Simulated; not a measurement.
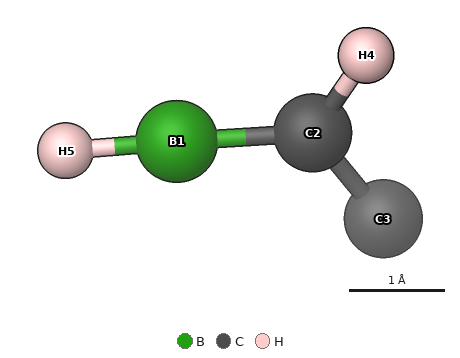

Fig. 1: The structure (ball-and-stick view, seen at a tilt; atoms are numbered from 1 in the order of the input). Bond lengths as drawn: B–C 1.43 Å, B–H 1.17 Å, C–C 1.33 Å and C–H 1.11 Å.

Run report: C₂H₂B (charge +1), single-point calculation

System: C₂H₂B, charge +1.
Method: RKS wB97M-V/def2-TZVPP.

The geometry is a minimum found at another level. The geometry comes from this level: PBE0-D4/def2-TZVP.

The program's output
```
Functional definition: wB97M-V
  name "wB97M-V"
  cite "Mardirossian & Head-Gordon, J. Chem. Phys. 144, 214110 (2016) doi:10.1063/1.4952647"
  cite "Becke, J. Chem. Phys. 107, 8554 (1997) doi:10.1063/1.475007"
  cite "Vydrov & Van Voorhis, J. Chem. Phys. 133, 244103 (2010) doi:10.1063/1.3521275"
  # Of w^i u^j: cxij and so on, Table III.
  parameter omega = 0.3/bohr
  parameter cx = 0.15
  parameter cx01 = 1.007
  parameter cx10 = 0.259
  parameter css00 = 0.443
  parameter css04 = -1.437
  parameter css10 = -4.535
  parameter css20 = -3.390
  parameter css43 = 4.278
  parameter cos00 = 1.000
  parameter cos10 = 1.358
  parameter cos20 = 2.924
  parameter cos21 = -8.812
  parameter cos60 = -1.390
  parameter cos61 = 9.142
  parameter b = 6.0
  parameter c = 0.01
  gx(w, u) = 1 - cx + cx01*u + cx10*w
  gss(w, u) = css00 + css04*u^4 + css10*w + css20*w^2 + css43*w^4*u^3
  gos(w, u) = cos00 + cos10*w + (cos20 + cos21*u)*w^2 + (cos60 + cos61*u)*w^6
  exchange = spin_sum(e_x_unif_sr(omega)*gx(b97_w, b97_u_x)) + cx*exact_x_sr(omega) + exact_x_lr(omega)
  correlation = spin_sum(e_c_pw_mod_same_spin*gss(b97_w, b97_u_same))
      + integral(e_c_pw_mod_opposite_spin*gos(b97_w_opposite, b97_u_opposite)) + vv10(b, c)
647 factors; their error is unknown
166 factors; integrals over basis functions are off by at most 1.5e-5 eV
mean field evaluation 1: about -2762.4915 eV, gradient 5.4e1 eV
mean field evaluation 2: about -2765.2961 eV, gradient 3.8e1 eV
mean field evaluation 4: about -2768.7006 eV, gradient 1.4e0 eV
mean field evaluation 8: about -2768.7111 eV, gradient 2.9e-2 eV
mean field evaluation 16: about -2768.7022 eV, gradient 3.3e-5 eV
mean field -2768.70215184 eV, -101.7479273865 hartree, gradient 3.3e-5 eV, S^2 0.000000; 0 other end points of the search recorded, 0 dependent functions left out
reference -2768.70219314 eV, -101.7479289040 hartree; 9, 9 occupied and 112, 112 virtual orbitals, 647 factors
Total energy: -2768.70219314 eV, -101.7479289040 hartree
```

This output came from the following input.

Input
```yaml
crystal:
  periodic: [false, false, false]
  atoms:
    - {symbol: B, position_ang: [-0.218720, 0.857647, -0.051259]}
    - {symbol: C, position_ang: [0.082392, -0.543805, -0.019727]}
    - {symbol: C, position_ang: [1.027284, -1.033227, 0.770868]}
    - {symbol: H, position_ang: [-0.445607, -1.290697, -0.642119]}
    - {symbol: H, position_ang: [-0.445350, 2.010082, -0.057764]}
basis:
  gaussian: {orbitals: def2-TZVPP}
total_charge: 1
hamiltonian: {xc: {name: wB97M-V}}
```

Launch command:
```bash
dft run in.yaml --threads 2 --pin off --events-out ev --progress --plain --max-ram 4352MiB
```

Summary

```tsv
quantity	value
outcome	converged
total energy	−2768.7022 eV
SCF solution under orbital rotations	stable
hardware	2 threads of Arm Neoverse V2, 23 GiB of memory available, shared host
wall time	2.4 s (CPU time 4.5 s)
peak memory	0.2 GiB
```
